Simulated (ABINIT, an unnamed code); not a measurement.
# CaO (P6_3/mmc): G0W0 with ABINIT, start to end

Aim: the G0W0 gap of CaO (P6_3/mmc) on LDA, step by step.

Calculated with ABINIT 10.8.3; LDA and many-body steps on it, plane waves.

### 1. The structure

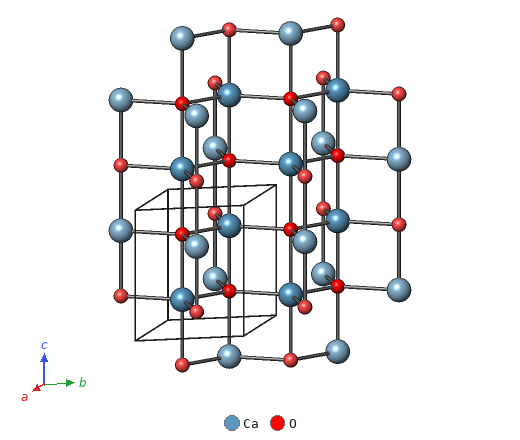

Start, viewed slightly off an axis; calcium blue, oxygen red. 1×2×2 cells are drawn. Some periodic images of atoms are drawn too.

The cell and positions are those that the Materials Project relaxed with its own functionals (PBE, PBE+U or r2SCAN), kept fixed. This is not the form that CaO usually takes at ambient conditions.

### 2. Ground state

This step: ABINIT 10.8.3; DFT, LDA, plane waves, norm-conserving pseudopotentials.

The ground-state density comes first.

run.abi

```
acell 3*1.0 Angstrom
rprim 
  3.991975824494 -0.000000000024 0.000000000000
  -1.995987912227 3.457152475317 0.000000000000
  0.000000000000 0.000000000000 4.784840010000
ntypat 2
znucl 20 8
natom 4
typat 1 1 2 2
xred 
  0.333333333333 0.666666666667 0.750000000000
  0.666666666667 0.333333333333 0.250000000000
  0.333333333333 0.666666666667 0.250000000000
  0.666666666667 0.333333333333 0.750000000000
pp_dirpath "pseudos"
pseudos "Ca.upf, O.upf"
ecut 36
ngkpt 6 6 4
nshiftk 1
shiftk 0 0 0
kptopt 1
chksymbreak 0
nband 22
occopt 1
tolvrs 1e-10
nstep 60
prtwf 0
optforces 0
optstress 0
indata_prefix "in"
outdata_prefix "out"
tmpdata_prefix "tmp"
```

The run is started by

```sh
$ OMP_NUM_THREADS=1 mpirun -n 4 abinit run.abi > log
```

Numbers of over 12 decimals in the logs are rounded to 6 here.

Log:

```text
.Version 10.8.3 of ABINIT. v10.8.2 released Aug 2026.

 Symmetries : space group P6_3/m m c (#194); Bravais hP (primitive hexag.)
================================================================================
 Values of the parameters that define the memory need of the present run
     intxc =       0    ionmov =       0      iscf =       7    lmnmax =       6
     lnmax =       6     mgfft =      50  mpssoang =       3    mqgrid =    3001
     natom =       4  nloc_mem =       1    nspden =       1   nspinor =       1
    nsppol =       1      nsym =      24    n1xccc =    2501    ntypat =       2
    occopt =       1   xclevel =       1
-    mband =          22        mffmem =           1         mkmem =           6
       mpw =        4632          nfft =      101250          nkpt =          21
================================================================================
  Rough estimation (10% accuracy) of disk space for files :
================================================================================

--------------------------------------------------------------------------------
------------- Echo of variables that govern the present computation ------------
--------------------------------------------------------------------------------
 -outvars: echo values of preprocessed input variables --------
            acell      1.8897261259E+00  1.8897261259E+00  1.8897261259E+00 Bohr

      chksymbreak           0
             ecut      3.60000000E+01 Hartree
-          fftalg         312

              ixc       -1012
              kpt      0.00000000E+00  0.00000000E+00  0.00000000E+00
                       1.66666667E-01  0.00000000E+00  0.00000000E+00
                       3.33333333E-01  0.00000000E+00  0.00000000E+00
                       5.00000000E-01  0.00000000E+00  0.00000000E+00
                       1.66666667E-01  1.66666667E-01  0.00000000E+00
                       3.33333333E-01  1.66666667E-01  0.00000000E+00
                       3.33333333E-01  3.33333333E-01  0.00000000E+00
                       0.00000000E+00  0.00000000E+00  2.50000000E-01
                       1.66666667E-01  0.00000000E+00  2.50000000E-01
   [... 10 further rows ...]
                       3.33333333E-01  1.66666667E-01  5.00000000E-01
                       3.33333333E-01  3.33333333E-01  5.00000000E-01
         kptrlatt        6    0    0      0    6    0      0    0    4
          kptrlen      3.61681487E+01
P           mkmem           6
            natom           4
            nband          22
            ngfft          45      45      50
             nkpt          21
            nstep          60
             nsym          24
           ntypat           2
              occ      2.000000  2.000000  2.000000  2.000000  2.000000  2.000000
                       2.000000  2.000000  2.000000  2.000000  2.000000  2.000000
                       2.000000  2.000000  2.000000  2.000000  0.000000  0.000000
                       0.000000  0.000000  0.000000  0.000000
        optforces           0
        optstress           0
            prtwf           0
            rprim      3.9919758245E+00 -2.4000000000E-11  0.0000000000E+00
[...]
spgroup         194

           tolvrs      1.00000000E-10

             xred      3.3333333333E-01  6.6666666667E-01  7.5000000000E-01
[...]
znucl       20.00000    8.00000

================================================================================

 chkinp: Checking input parameters for consistency.

================================================================================
== DATASET  1 ==================================================================
-   mpi_nproc: 4, omp_nthreads: 1 (-1 if OMP is not activated)

--- !DatasetInfo
iteration_state: {dtset: 1, }
dimensions: {natom: 4, nkpt: 21, mband: 22, nsppol: 1, nspinor: 1, nspden: 1, mpw: 4632, }
cutoff_energies: {ecut:  36.0, pawecutdg:  -1.0, }
electrons: {nelect:   3.20000000E+01, charge:   0.00000000E+00, occopt:   1.00000000E+00, tsmear:   1.00000000E-02, }

 Real(R)+Recip(G) space primitive vectors, cartesian coordinates (Bohr,Bohr^-1):
 R(1)=  7.5437410  0.0000000  0.0000000  G(1)=  0.1325602  0.0765337  0.0000000
 R(2)= -3.7718705  6.5330714  0.0000000  G(2)=  0.0000000  0.1530674  0.0000000
 R(3)=  0.0000000  0.0000000  9.0420372  G(3)=  0.0000000  0.0000000  0.1105945
 Unit cell volume ucvol=  4.4562594E+02 bohr^3
 Angles (23,13,12)=  9.00000000E+01  9.00000000E+01  1.20000000E+02 degrees

 getcut: wavevector=  0.0000  0.0000  0.0000  ngfft=  45  45  50
         ecut(hartree)=     36.000   => boxcut(ratio)=   2.04733

--- Pseudopotential description ------------------------------------------------
- Ca Generated using ONCVPSP code by D. R. Hamann
- 20.00000  10.00000  180309                  znucl, zion, pspdat
12 -1012 2 -1 1724                            pspcod,pspxc,lmax,lloc,mmax
     nproj     2     2     2
  pspatm : epsatm=   12.51424511
         --- l  ekb(1:nproj) -->
[...]
pspatm: atomic psp has been read  and splines computed

- O Generated using ONCVPSP code by D. R. Hamann
-  8.00000   6.00000  201201                  znucl, zion, pspdat
12 -1012 2 -1 926                             pspcod,pspxc,lmax,lloc,mmax
     nproj     2     2     1
  pspatm : epsatm=    6.27558587
         --- l  ekb(1:nproj) -->
[...]
2   -1.033686
 pspatm: atomic psp has been read  and splines computed

   1.20254918E+03                                ecore*ucvol(ha*bohr**3)
--------------------------------------------------------------------------------

_setup2: Arith. and geom. avg. npw (full set) are    4596.507    4596.494

================================================================================

--- !BeginCycle
iteration_state: {dtset: 1, }
solver: {iscf: 7, nstep: 60, nline: 4, wfoptalg: 0, }
tolerances: {tolvrs: 1.00E-10, }

     iter   Etot(hartree)      deltaE(h)  residm     vres2
 ETOT  1  -110.24515123411    -1.102E+02 8.268E-02 1.416E+03
 ETOT  2  -109.69102037968     5.541E-01 3.968E-02 3.282E+03
 ETOT  3  -110.62541608174    -9.344E-01 9.643E-03 8.857E+01
 ETOT  4  -110.64715296805    -2.174E-02 5.240E-03 1.648E+00
 ETOT  5  -110.64730940241    -1.564E-04 1.720E-03 2.132E-01
 ETOT  6  -110.64732300400    -1.360E-05 3.033E-03 7.156E-02
 ETOT  7  -110.64734378125    -2.078E-05 7.010E-04 7.167E-05
 ETOT  8  -110.64734384403    -6.279E-08 1.355E-03 2.965E-05
 ETOT  9  -110.64734385163    -7.601E-09 6.352E-04 6.789E-06
 ETOT 10  -110.64734385316    -1.530E-09 7.181E-04 1.090E-07
 ETOT 11  -110.64734385319    -2.346E-11 5.394E-04 5.207E-09
 ETOT 12  -110.64734385319     1.435E-12 5.548E-04 4.360E-11

 At SCF step   12       vres2   =  4.36E-11 < tolvrs=  1.00E-10 =>converged.

--- !ResultsGS
iteration_state: {dtset: 1, }
comment   : Summary of ground state results
lattice_vectors:
- [  7.5437410,  -0.0000000,   0.0000000, ]
- [ -3.7718705,   6.5330714,   0.0000000, ]
- [  0.0000000,   0.0000000,   9.0420372, ]
lattice_lengths: [   7.54374,    7.54374,    9.04204, ]
lattice_angles: [ 90.000,  90.000, 120.000, ] # degrees, (23, 13, 12)
lattice_volume:   4.4562594E+02
convergence: {deltae:  1.435E-12, res2:  4.360E-11, residm:  5.548E-04, diffor:  0.000E+00, }
etotal    :  -1.10647344E+02
entropy   :   0.00000000E+00
fermie    :   1.17919067E-01
cartesian_stress_tensor: null
pressure_GPa: null
xred      :
- [  3.3333E-01,   6.6667E-01,   7.5000E-01, Ca]
- [  6.6667E-01,   3.3333E-01,   2.5000E-01, Ca]
- [  3.3333E-01,   6.6667E-01,   2.5000E-01,  O]
- [  6.6667E-01,   3.3333E-01,   7.5000E-01,  O]
cartesian_forces: null
force_length_stats: {min: null, max: null, mean: null, }

 Integrated electronic density in atomic spheres:
 ------------------------------------------------
 Atom  Sphere_radius  Integrated_density
[...]
4        2.00000          6.12600950
================================================================================

 ----iterations are completed or convergence reached----

 Mean square residual over all n,k,spin=   66.084E-07; max=  55.477E-05
 reduced coordinates (array xred) for    4 atoms
       0.333333333333      0.666666666667      0.750000000000
       0.666666666667      0.333333333333      0.250000000000
       0.333333333333      0.666666666667      0.250000000000
       0.666666666667      0.333333333333      0.750000000000
 rms dE/dt=  0.0000E+00; max dE/dt=  0.0000E+00; dE/dt below (all hartree)
    1       0.000000000000      0.000000000000      0.000000000000
    2       0.000000000000      0.000000000000      0.000000000000
    3       0.000000000000      0.000000000000      0.000000000000
    4       0.000000000000      0.000000000000      0.000000000000

 cartesian coordinates (angstrom) at end:
    1      1.333e-11     2.304768     3.588630
    2      1.995988     1.152384     1.196210
    3      1.333e-11     2.304768     1.196210
    4      1.995988     1.152384     3.588630
 length scales=  1.889726125908  1.889726125908  1.889726125908 bohr
              =  1.000000000000  1.000000000000  1.000000000000 angstroms
 prteigrs : about to open file out_EIG
 Fermi (or HOMO) energy (hartree) =   0.11792   Average Vxc (hartree)=  -0.36889
 Eigenvalues (hartree) for nkpt=  21  k points:
 kpt#   1, nband= 22, wtk=  0.00694, kpt=  0.0000  0.0000  0.0000 (reduced coord)
  -1.24828   -1.24318   -0.57186   -0.56237   -0.56237   -0.55481   -0.55481   -0.54976
  -0.43535   -0.42828    0.07369    0.07369    0.07526    0.07526    0.07742    0.11792
   0.22900    0.33928    0.33928    0.39865    0.39996    0.42659
 prteigrs : prtvol=0 or 1, do not print more k-points.

--- !EnergyTerms
iteration_state     : {dtset: 1, }
comment             : Components of total free energy in Hartree
kinetic             :  4.87578942484868E+01
hartree             :  2.66010262668600E+01
xc                  : -2.29131823169142E+01
Ewald energy        : -7.46763748494896E+01
psp_core            :  2.69856192135468E+00
local_psp           : -9.21173558015873E+01
non_local_psp       :  1.00208667810353E+00
total_energy        : -1.10647343853186E+02
total_energy_eV     : -3.01086761068091E+03
band_energy         : -1.24869675651323E+01

== END DATASET(S) ==============================================================
================================================================================

 -outvars: echo values of variables after computation  --------
           etotal     -1.1064734385E+02
            nband          22
             nkpt          21
          spgroup         194
 [... the other variables as echoed above ...]

 Calculation completed.
```

The job ended after 24 s (4 MPI ranks of Arm Neoverse V2, shared host; peak memory 0.35 GiB).

Numbers from this step:

- total energy: -3010.8676 eV
- gap: 3.023 eV
- k of the valence top: 0, 0, 0
- k of the conduction bottom: 0, 0, 0
- least direct gap: 3.023 eV

The gap is direct, at Γ.

### 3. Empty states on the mesh, 3×3×2 mesh, 52 bands

The sums over transitions need many empty states on a uniform mesh; this step solves for them.

run.abi, as its differences from that of step 2:

```diff
@@ -17,3 +17,3 @@
 ecut 36
-ngkpt 6 6 4
+ngkpt 3 3 2
 nshiftk 1
@@ -22,9 +22,10 @@
 chksymbreak 0
-nband 22
-occopt 1
-tolvrs 1e-10
+iscf -2
+irdden 1
+istwfk *1
+nband 52
+nbdbuf 4
+tolwfr 1e-09
 nstep 60
-prtwf 0
-optforces 0
-optstress 0
+prtvol 0
 indata_prefix "in"
```

Log:

```text
.Version 10.8.3 of ABINIT. v10.8.2 released Aug 2026.

 Symmetries : space group P6_3/m m c (#194); Bravais hP (primitive hexag.)
[... echo of the input left out ...]
== DATASET  1 ==================================================================
-   mpi_nproc: 4, omp_nthreads: 1 (-1 if OMP is not activated)

--- !DatasetInfo
iteration_state: {dtset: 1, }
dimensions: {natom: 4, nkpt: 6, mband: 52, nsppol: 1, nspinor: 1, nspden: 1, mpw: 4632, }
cutoff_energies: {ecut:  36.0, pawecutdg:  -1.0, }
electrons: {nelect:   3.20000000E+01, charge:   0.00000000E+00, occopt:   1.00000000E+00, tsmear:   1.00000000E-02, }

 Real(R)+Recip(G) space primitive vectors, cartesian coordinates (Bohr,Bohr^-1):
 R(1)=  7.5437410  0.0000000  0.0000000  G(1)=  0.1325602  0.0765337  0.0000000
 R(2)= -3.7718705  6.5330714  0.0000000  G(2)=  0.0000000  0.1530674  0.0000000
 R(3)=  0.0000000  0.0000000  9.0420372  G(3)=  0.0000000  0.0000000  0.1105945
 Unit cell volume ucvol=  4.4562594E+02 bohr^3
 Angles (23,13,12)=  9.00000000E+01  9.00000000E+01  1.20000000E+02 degrees

 getcut: wavevector=  0.0000  0.0000  0.0000  ngfft=  45  45  50
         ecut(hartree)=     36.000   => boxcut(ratio)=   2.04733

--- Pseudopotential description ------------------------------------------------
- Ca Generated using ONCVPSP code by D. R. Hamann
- 20.00000  10.00000  180309                  znucl, zion, pspdat
12 -1012 2 -1 1724                            pspcod,pspxc,lmax,lloc,mmax
     nproj     2     2     2
  pspatm : epsatm=   12.51424511
         --- l  ekb(1:nproj) -->
             0   10.026170    0.975458
             1    2.942990    0.445396
             2   -3.490458   -1.115963
 pspatm: atomic psp has been read  and splines computed

- O Generated using ONCVPSP code by D. R. Hamann
-  8.00000   6.00000  201201                  znucl, zion, pspdat
12 -1012 2 -1 926                             pspcod,pspxc,lmax,lloc,mmax
     nproj     2     2     1
  pspatm : epsatm=    6.27558587
         --- l  ekb(1:nproj) -->
[...]
2   -1.033686
 pspatm: atomic psp has been read  and splines computed

--------------------------------------------------------------------------------

================================================================================
 prteigrs : about to open file out_EIG
 Non-SCF case, kpt    1 (  0.00000  0.00000  0.00000), residuals and eigenvalues=
  3.53E-10  4.11E-10  1.33E-10  2.19E-10  4.28E-10  4.43E-10  6.02E-10  6.17E-10
  6.26E-10  6.97E-10  1.04E-10  6.93E-10  2.66E-10  9.37E-10  7.03E-10  7.84E-10
  3.49E-10  8.37E-11  4.00E-10  3.93E-10  2.96E-10  1.83E-10  5.18E-10  2.22E-10
[...]
8.06E-10  1.95E-06  3.79E-05  9.69E-05
 -1.2483E+00 -1.2432E+00 -5.7186E-01 -5.6237E-01 -5.6237E-01 -5.5481E-01
 -5.5481E-01 -5.4976E-01 -4.3535E-01 -4.2828E-01  7.3691E-02  7.3691E-02
  7.5264E-02  7.5264E-02  7.7420E-02  1.1792E-01  2.2900E-01  3.3928E-01
[...]
9.0308E-01  9.0308E-01  9.1614E-01  9.1614E-01  9.2159E-01  9.6387E-01
  1.0946E+00  1.1102E+00  1.1102E+00  1.1262E+00  1.2002E+00  1.2119E+00
  1.2331E+00  1.3271E+00  1.3272E+00  1.3531E+00
 prteigrs : prtvol=0 or 1, do not print more k-points.

--- !ResultsGS
iteration_state: {dtset: 1, }
comment   : Summary of ground state results
lattice_vectors:
- [  7.5437410,  -0.0000000,   0.0000000, ]
- [ -3.7718705,   6.5330714,   0.0000000, ]
- [  0.0000000,   0.0000000,   9.0420372, ]
lattice_lengths: [   7.54374,    7.54374,    9.04204, ]
lattice_angles: [ 90.000,  90.000, 120.000, ] # degrees, (23, 13, 12)
lattice_volume:   4.4562594E+02
convergence: {deltae:  0.000E+00, res2:  0.000E+00, residm:  9.895E-10, diffor:  0.000E+00, }
etotal    :  -1.10647344E+02
entropy   :   0.00000000E+00
fermie    :   1.17919067E-01
cartesian_stress_tensor: null
pressure_GPa: null
xred      :
- [  3.3333E-01,   6.6667E-01,   7.5000E-01, Ca]
- [  6.6667E-01,   3.3333E-01,   2.5000E-01, Ca]
- [  3.3333E-01,   6.6667E-01,   2.5000E-01,  O]
- [  6.6667E-01,   3.3333E-01,   7.5000E-01,  O]
cartesian_forces: null
force_length_stats: {min: null, max: null, mean: null, }

 Integrated electronic density in atomic spheres:
 ------------------------------------------------
 Atom  Sphere_radius  Integrated_density
[...]
================================================================================

 ----iterations are completed or convergence reached----

 Mean square residual over all n,k,spin=   46.655E-11; max=  98.949E-11
 reduced coordinates (array xred) for    4 atoms
[...]
0.333333333333      0.666666666667      0.250000000000
       0.666666666667      0.333333333333      0.750000000000

 cartesian coordinates (angstrom) at end:
    1      1.333e-11     2.304768     3.588630
    2      1.995988     1.152384     1.196210
    3      1.333e-11     2.304768     1.196210
    4      1.995988     1.152384     3.588630
 length scales=  1.889726125908  1.889726125908  1.889726125908 bohr
              =  1.000000000000  1.000000000000  1.000000000000 angstroms
 prteigrs : about to open file out_EIG
 Eigenvalues (hartree) for nkpt=   6  k points:
 kpt#   1, nband= 52, wtk=  0.05556, kpt=  0.0000  0.0000  0.0000 (reduced coord)
[...]
0.71911    0.75130    0.77564    0.77564    0.90308    0.90308    0.91614    0.91614
   0.92159    0.96387    1.09456    1.11022    1.11022    1.12617    1.20022    1.21192
   1.23312    1.32714    1.32718    1.35310
 prteigrs : prtvol=0 or 1, do not print more k-points.

== END DATASET(S) ==============================================================
================================================================================

 -outvars: echo values of variables after computation  --------
            nband          52
             nkpt           6
          spgroup         194
 [... the other variables as echoed above ...]

 Calculation completed.
```

It took 11 s on 4 MPI ranks; peak memory 0.28 GiB; 43 s of CPU time.

This step gave:

- gap: 3.023 eV
- k of the valence top: 0, 0, 0
- k of the conduction bottom: 0, 0, 0
- least direct gap: 3.023 eV
- k points computed: 6
- lowest point of the top converged band, above the valence top: 27.56 eV

On this mesh the gap is 3.023 eV.

(Part 1 of 2 ends here.)

[Paths, hosts, dates, memory and timing lines, banners, echoed tables and standing remarks are left out of the program output.]

[Logs are printed without paths, hosts, clocks, repeated set-up lines and the standing remarks that a program may print on its own settings, such as how far it seeks lower states.]

[Runs of the session that timed out or met a known fault of the program may be left out.]

[Hosts, paths, dates, database ids (printed as entryN), source tags and the programs' standing remarks are cut or masked in the printed files.]

[G0W0 gaps are taken among the corrected bands and points alone; a level outside them can change the order at an edge.]

[Where the unnamed code stands beside ABINIT at settings called matched, ABINIT's density can come from a denser mesh and the files from another edition; pairs whose starting gaps differed by over 0.03 eV were left out, so agreement reads better than it is.]
